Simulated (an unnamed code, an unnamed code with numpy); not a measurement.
# AlN: photoexcited carriers and the lattice, part 2 of 2

Aim: how do the phonons, stress and gap of AlN respond when electrons are lifted over the gap? The cell was relaxed beforehand at this level; its volume lies 4.2 % under that of the starting entry.

unnamed code; DFT LDA, scalar-relativistic, plane waves, PAW.

So far, gap on the ground-state mesh (eV): step 2 (tighter thresholds) 4.71. Also highest frequency (cm⁻¹): step 4 (phonons, excited electrons 0 e/cell) 894. The relaxed cell has a = 4.011 Å (conventional setting).

## Step 5: Self-consistent run, excited carriers

Contents of input.yaml:

```yaml
crystal:
  lattice:
    - [0.0, 2.0054623695, 2.0054623695]
    - [2.0054623695, 0.0, 2.0054623695]
    - [2.0054623695, 2.0054623695, 0.0]
  atoms:
    - { symbol: Al, position: [0.5, 0.5, 0.5] }
    - { symbol: "N", position: [0.0, 0.0, 0.0] }
kpoints:
  mp_grid: { grid: [14, 14, 14] }
hamiltonian:
  xc: lda
scf:
  occupations: { method: fermi_dirac, width: 0.05, conduction_electrons: 0.02 }
  n_extra_bands: 8
output:
  forces: true
  stress: true
  eigenvalues: true
  populations: true
```

Command:

```sh
$ dft run input.yaml --threads 4 --pin off --max-ram 8192MiB --backend cpu --events-out ev --progress --plain --runs-dir out
```

Numbers of over 12 decimals in the logs are rounded to 6 here.

The log of the run:

```text
[...]
Crystal: 2 atoms, lattice volume = 16.131 Å³
Basis set: ecut = 420 eV, 331 PW (Γ)
Bands: 13, of which v1, the nominal top of the filled ones, is band 4 counted from 1 (3 counted from 0)
Symmetry: 48 space group operations
[...]
k-points: 104 of 2744
[...]
k-point 1: bands = [-6.2457, 10.7089, 11.1831, 11.1831, 17.7048, 22.7986, 23.4990, 23.4990, ... 5 higher]
  k-point 2: bands = [-5.9251, 9.3943, 11.0029, 11.0029, 18.3005, 22.0992, 23.8491, 23.8491, ... 5 higher]
  k-point 103: bands = [-1.7315, 4.9784, 5.9036, 7.3096, 19.1968, 20.9599, 22.9557, 23.9969, ... 5 higher]
--- Löwdin populations: 2 sites ---
  site symbol       q [e]
     0     Al      1.9367
     1      N      5.9841
  spilling = 0.009902 (of n_electrons = 8.000000)
[key lines of the parts left out:]
SCF converged after 6 iterations
Free energy (F): -889.563502 eV
Fermi energy:    13.738090 (holes 11.144376, electrons 16.331805) eV
P = ⅓ Tr σ = 1.7522 GPa (17.522 kbar)
```

Elapsed: 0.44 s, on 4 threads of Intel Xeon 6975P-C (Granite Rapids), shared host; peak memory 0.29 GiB.

## Step 6: Phonons, excited electrons 0.02 e/cell

input.yaml, the sections that differ from step 5:

```yaml
output:
  eigenvalues: true
phonons:
  method: fd
  supercell: [2, 2, 2]
  temperatures: { t_max: 1000, t_step: 50 }
  qpath:
    path:
      - [[0.0, 0.0, 0.0], [0.5, 0.0, 0.5], [0.625, 0.25, 0.625]]
      - [[0.375, 0.375, 0.75], [0.0, 0.0, 0.0], [0.5, 0.5, 0.5], [0.5, 0.25, 0.75], [0.5, 0.0, 0.5]]
    npoints: 10
# crystal, kpoints, hamiltonian, scf: as in step 5
```

The log of the run:

```text
[...]
Crystal: 2 atoms, lattice volume = 16.131 Å³
Basis set: ecut = 420 eV, 331 PW (Γ)
Bands: 13, of which v1, the nominal top of the filled ones, is band 4 counted from 1 (3 counted from 0)
Symmetry: 48 space group operations
k-points: 104 of 2744
[...]
SCF iter   1: F=—  HF=-890.605907 eV  |F-HF|=—  |Δ(HF+E_count)|=         —  Δρ=1.29e-1  dr2=2.97e0  ethr=3.10e-3  ⟨swp⟩=4.7  Hψ=7582  notcnv=0  defer=24
[...]
k-point 2: bands = [-5.9251, -3.9498, -2.8231, -2.8231, -2.8231, -2.2055, -2.2055, -2.2055, ... 96 higher]
  k-point 19: bands = [-4.5913, -4.3728, -4.3728, -3.7639, -2.5196, -2.1779, -2.1010, -2.1010, ... 96 higher]
[...]
ASR residual: 4.369e-4 → 0.000e0 eV/Å²; symmetrization residual: 1.698e-4 eV/Å²
  largest component of a force at the reference: 9.4e-30 eV/Å
  ASR residual per site (eV/Å²): 2.21e-5 4.37e-4
  Γ frequencies (cm⁻¹): 0.00 0.00 0.00 474.73 474.73 474.73
[...]
[key lines of the parts left out:]
SCF converged after 2 iterations
Free energy (F): -7116.508013 eV
Fermi energy:    13.738074 (holes 11.144342, electrons 16.331807) eV
```

It took 8.6 s on 4 threads; peak memory 0.96 GiB; 32 s of CPU time.

## Step 7: Self-consistent run, excited carriers

input.yaml, the sections that differ from step 6:

```yaml
scf:
  occupations: { method: fermi_dirac, width: 0.05, conduction_electrons: 0.08 }
  n_extra_bands: 8
output:
  forces: true
  stress: true
  eigenvalues: true
  populations: true
# crystal, kpoints, hamiltonian: as in step 6
# phonons: removed
```

The log of the run:

```text
[...]
Crystal: 2 atoms, lattice volume = 16.131 Å³
Basis set: ecut = 420 eV, 331 PW (Γ)
Bands: 13, of which v1, the nominal top of the filled ones, is band 4 counted from 1 (3 counted from 0)
Symmetry: 48 space group operations
[...]
k-points: 104 of 2744
[...]
k-point 1: bands = [-6.3012, 10.6172, 11.0862, 11.0862, 17.6463, 22.7951, 23.4984, 23.4984, ... 5 higher]
  k-point 2: bands = [-5.9819, 9.3140, 10.9078, 10.9078, 18.2446, 22.0818, 23.8470, 23.8470, ... 5 higher]
  k-point 103: bands = [-1.8219, 4.9336, 5.8546, 7.2558, 19.1728, 20.9221, 22.8991, 23.9924, ... 5 higher]
--- Löwdin populations: 2 sites ---
  site symbol       q [e]
     0     Al      1.9566
     1      N      5.9515
  spilling = 0.011493 (of n_electrons = 8.000000)
[key lines of the parts left out:]
SCF converged after 6 iterations
Free energy (F): -889.224139 eV
Fermi energy:    13.820257 (holes 10.826328, electrons 16.814187) eV
P = ⅓ Tr σ = 6.0157 GPa (60.157 kbar)
```

The job ended after 0.47 s (4 threads; peak memory 0.29 GiB; 1.2 s of CPU time).

## Step 8: Phonons, excited electrons 0.08 e/cell

input.yaml, the sections that differ from step 7:

```yaml
output:
  eigenvalues: true
phonons:
  method: fd
  supercell: [2, 2, 2]
  temperatures: { t_max: 1000, t_step: 50 }
  qpath:
    path:
      - [[0.0, 0.0, 0.0], [0.5, 0.0, 0.5], [0.625, 0.25, 0.625]]
      - [[0.375, 0.375, 0.75], [0.0, 0.0, 0.0], [0.5, 0.5, 0.5], [0.5, 0.25, 0.75], [0.5, 0.0, 0.5]]
    npoints: 10
# crystal, kpoints, hamiltonian, scf: as in step 7
```

The log of the run:

```text
[...]
Crystal: 2 atoms, lattice volume = 16.131 Å³
Basis set: ecut = 420 eV, 331 PW (Γ)
Bands: 13, of which v1, the nominal top of the filled ones, is band 4 counted from 1 (3 counted from 0)
Symmetry: 48 space group operations
k-points: 104 of 2744
[...]
SCF iter   1: F=—  HF=-890.160959 eV  |F-HF|=—  |Δ(HF+E_count)|=         —  Δρ=1.22e-1  dr2=2.67e0  ethr=3.10e-3  ⟨swp⟩=4.7  Hψ=7582  notcnv=0  defer=24
[...]
k-point 2: bands = [-5.9819, -4.0174, -2.9014, -2.9014, -2.9014, -2.2892, -2.2892, -2.2892, ... 96 higher]
  k-point 19: bands = [-4.6544, -4.4372, -4.4372, -3.8324, -2.5997, -2.2625, -2.1865, -2.1865, ... 96 higher]
[...]
ASR residual: 1.683e-4 → 0.000e0 eV/Å²; symmetrization residual: 8.189e-5 eV/Å²
  largest component of a force at the reference: 4.2e-29 eV/Å
  ASR residual per site (eV/Å²): 6.05e-5 1.68e-4
  Γ frequencies (cm⁻¹): 0.00 0.00 0.00 468.94 468.94 468.94
[...]
[key lines of the parts left out:]
SCF converged after 2 iterations
Free energy (F): -7113.793110 eV
Fermi energy:    13.820239 (holes 10.826287, electrons 16.814190) eV
```

Elapsed: 10 s, on 4 threads; peak memory 0.95 GiB.

No LO-TO term. The phonon branches at the labelled points (cm⁻¹):

| point | branch 1 | branch 2 | branch 3 | branch 4 | branch 5 | branch 6 |
| --- | --- | --- | --- | --- | --- | --- |
| Γ | 0 | 0 | 0 | 469 | 469 | 469 |
| X | 330 | 330 | 473 | 576 | 576 | 716 |
| U | 317 | 422 | 449 | 544 | 626 | 679 |
| jump to K | 317 | 422 | 449 | 544 | 626 | 679 |
| Γ | 0 | 0 | 0 | 469 | 469 | 469 |
| L | 291 | 291 | 481 | 481 | 562 | 724 |
| W | 367 | 421 | 421 | 562 | 650 | 650 |
| X | 330 | 330 | 473 | 576 | 576 | 716 |

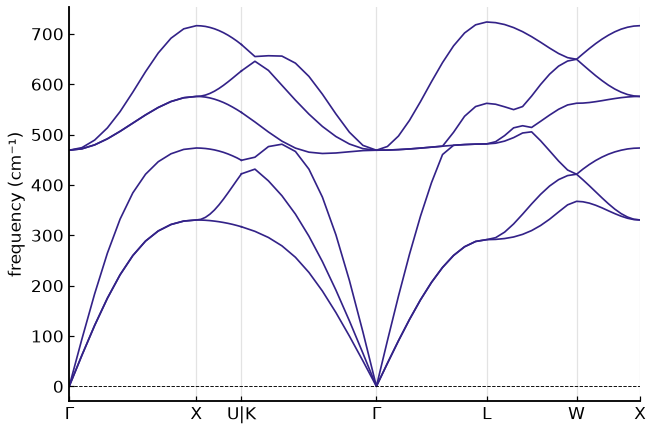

Phonon branches along the path.

On this path the spectrum ends at 724 cm⁻¹ (at L). No branch goes imaginary on this path.

## Step 9: Self-consistent run, excited carriers

input.yaml, the sections that differ from step 8:

```yaml
scf:
  occupations: { method: fermi_dirac, width: 0.05, conduction_electrons: 0.2 }
  n_extra_bands: 8
output:
  forces: true
  stress: true
  eigenvalues: true
  populations: true
# crystal, kpoints, hamiltonian: as in step 8
# phonons: removed
```

The log of the run:

```text
[...]
Crystal: 2 atoms, lattice volume = 16.131 Å³
Basis set: ecut = 420 eV, 331 PW (Γ)
Bands: 13, of which v1, the nominal top of the filled ones, is band 4 counted from 1 (3 counted from 0)
Symmetry: 48 space group operations
[...]
k-points: 104 of 2744
[...]
k-point 1: bands = [-6.4113, 10.4365, 10.8957, 10.8957, 17.5300, 22.7884, 23.4971, 23.4971, ... 5 higher]
  k-point 2: bands = [-6.0944, 9.1552, 10.7207, 10.7207, 18.1329, 22.0486, 23.8426, 23.8426, ... 5 higher]
  k-point 103: bands = [-1.9993, 4.8443, 5.7567, 7.1471, 19.1209, 20.8485, 22.7883, 23.9786, ... 5 higher]
--- Löwdin populations: 2 sites ---
  site symbol       q [e]
     0     Al      1.9834
     1      N      5.8850
  spilling = 0.016446 (of n_electrons = 8.000000)
[key lines of the parts left out:]
SCF converged after 6 iterations
Free energy (F): -888.456468 eV
Fermi energy:    13.829479 (holes 10.406433, electrons 17.252525) eV
P = ⅓ Tr σ = 13.0956 GPa (130.956 kbar)
```

Elapsed: 0.44 s, on 4 threads; peak memory 0.27 GiB.

## Step 10: Phonons, excited electrons 0.2 e/cell

input.yaml, the sections that differ from step 9:

```yaml
output:
  eigenvalues: true
phonons:
  method: fd
  supercell: [2, 2, 2]
  temperatures: { t_max: 1000, t_step: 50 }
  qpath:
    path:
      - [[0.0, 0.0, 0.0], [0.5, 0.0, 0.5], [0.625, 0.25, 0.625]]
      - [[0.375, 0.375, 0.75], [0.0, 0.0, 0.0], [0.5, 0.5, 0.5], [0.5, 0.25, 0.75], [0.5, 0.0, 0.5]]
    npoints: 10
# crystal, kpoints, hamiltonian, scf: as in step 9
```

The log of the run:

```text
[...]
Crystal: 2 atoms, lattice volume = 16.131 Å³
Basis set: ecut = 420 eV, 331 PW (Γ)
Bands: 13, of which v1, the nominal top of the filled ones, is band 4 counted from 1 (3 counted from 0)
Symmetry: 48 space group operations
k-points: 104 of 2744
[...]
SCF iter   1: F=—  HF=-889.210416 eV  |F-HF|=—  |Δ(HF+E_count)|=         —  Δρ=1.08e-1  dr2=2.11e0  ethr=3.10e-3  ⟨swp⟩=4.7  Hψ=7582  notcnv=0  defer=24
[...]
k-point 2: bands = [-6.0945, -4.1512, -3.0556, -3.0556, -3.0556, -2.4537, -2.4537, -2.4537, ... 96 higher]
  k-point 19: bands = [-4.7794, -4.5646, -4.5646, -3.9677, -2.7575, -2.4288, -2.3546, -2.3546, ... 96 higher]
[...]
ASR residual: 2.421e-5 → 0.000e0 eV/Å²; symmetrization residual: 6.461e-5 eV/Å²
  largest component of a force at the reference: 4.0e-29 eV/Å
  ASR residual per site (eV/Å²): 1.56e-5 2.42e-5
  Γ frequencies (cm⁻¹): 0.00 0.00 0.00 462.20 462.20 462.20
[...]
[key lines of the parts left out:]
SCF converged after 2 iterations
Free energy (F): -7107.651742 eV
Fermi energy:    13.829458 (holes 10.406386, electrons 17.252530) eV
```

Elapsed: 9.7 s, on 4 threads; peak memory 0.95 GiB.

No LO-TO term. Phonon branches along the path, in cm⁻¹:

| point | branch 1 | branch 2 | branch 3 | branch 4 | branch 5 | branch 6 |
| --- | --- | --- | --- | --- | --- | --- |
| Γ | 0 | 0 | 0 | 462 | 462 | 462 |
| X | 322 | 322 | 463 | 575 | 575 | 681 |
| U | 314 | 359 | 414 | 551 | 602 | 650 |
| jump to K | 314 | 359 | 414 | 551 | 602 | 650 |
| Γ | 0 | 0 | 0 | 462 | 462 | 462 |
| L | 260 | 260 | 393 | 493 | 493 | 651 |
| W | 334 | 384 | 384 | 556 | 629 | 629 |
| X | 322 | 322 | 463 | 575 | 575 | 681 |

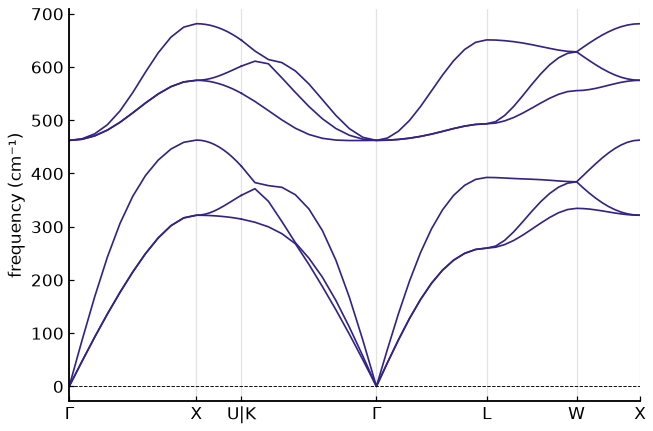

Phonon branches along the path.

The highest branch reaches 681 cm⁻¹ on this path, at X. No branch goes imaginary on this path.

## Step 11: The series

This step: DFT LDA, scalar-relativistic, plane waves, PAW (unnamed code with numpy post-processing).

At the cell of the ground state; adiabatic phonons, no LO-TO term. Series, by row:

| x electrons a cell held in the conduction bands (e/cell) | carriers (cm^-3) | pressure change (GPa) | gap between the band sets (eV) | Fermi level - valence top (eV) | largest force component (eV/Å) | highest Γ mode (cm⁻¹) | lowest optical Γ mode (cm⁻¹) | lowest mode off Γ (cm⁻¹) |
| --- | --- | --- | --- | --- | --- | --- | --- | --- |
| 0 | 0 | 0.002 | 4.708 | - | 0 | 477.2 | 477.2 | 310.4 |
| 0.02 | 1.24e21 | 1.747 | 4.744 | - | 0 | 474.7 | 474.7 | 305.3 |
| 0.08 | 4.96e21 | 6.011 | 4.847 | - | 0 | 468.9 | 468.9 | 291.3 |
| 0.2 | 1.24e22 | 13.09 | 5.044 | - | 0 | 462.2 | 462.2 | 259.8 |

Table of frequency by x electrons a cell held in the conduction bands:

| x electrons a cell held in the conduction bands (e/cell) | highest Γ mode (cm⁻¹) | lowest optical Γ mode (cm⁻¹) | lowest mode off Γ (cm⁻¹) |
| --- | --- | --- | --- |
| 0.0000 | 477 | 477 | 310 |
| 0.0200 | 475 | 475 | 305 |
| 0.0800 | 469 | 469 | 291 |
| 0.2000 | 462 | 462 | 260 |

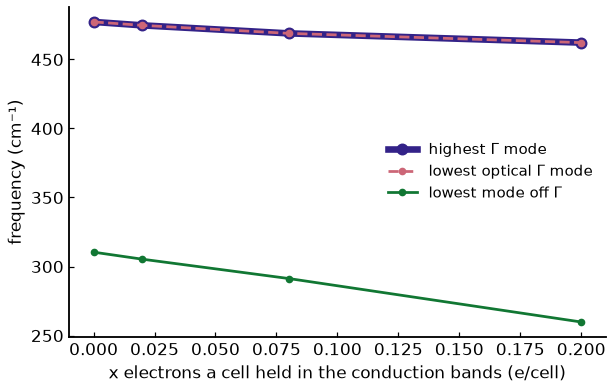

Frequency against x electrons a cell held in the conduction bands.

## Step 12: Outcome

| Item | Value |
| --- | --- |
| x electrons a cell held in the conduction bands (e/cell), first and last | 0 and 0.2 |
| carriers (cm^-3), first and last | 0 and 1.24e22 |
| pressure change (GPa), first and last | 0.002 and 13.09 |
| gap between the band sets (eV), first and last | 4.708 and 5.044 |
| highest Γ mode (cm⁻¹), first and last | 477.2 and 462.2 |
| lowest optical Γ mode (cm⁻¹), first and last | 477.2 and 462.2 |
| lowest mode off Γ (cm⁻¹), first and last | 310.4 and 259.8 |

In words: With 0.2 excited electrons a cell the highest zone-centre frequency falls by 3.1 %. The highest zone-centre frequency goes from 477 to 462 cm⁻¹ at the last point. The lowest frequency off the zone centre on the q-mesh goes from 310 to 260 cm⁻¹ at the last point. At the last point the carriers raise the mean pressure on the clamped cell by 13.1 GPa. Frequencies are ranked by size, not followed by pattern, so where modes cross a single mode can soften far more than these figures show. The ions stay at their ground-state places. The gap column is the Kohn–Sham value and leaves out the change in screened exchange among the carriers. Electrons and holes keep separate Fermi levels, as after a light pulse and before recombination.

[Launcher and loader lines and one remark on files are left out of these logs.]

[Logs are printed without paths, hosts, clocks, repeated set-up lines and the standing remarks that a program may print on its own settings, such as how far it seeks lower states.]

[Hosts, paths, dates, database ids (printed as entryN), source tags and the programs' standing remarks are cut or masked in the printed files.]
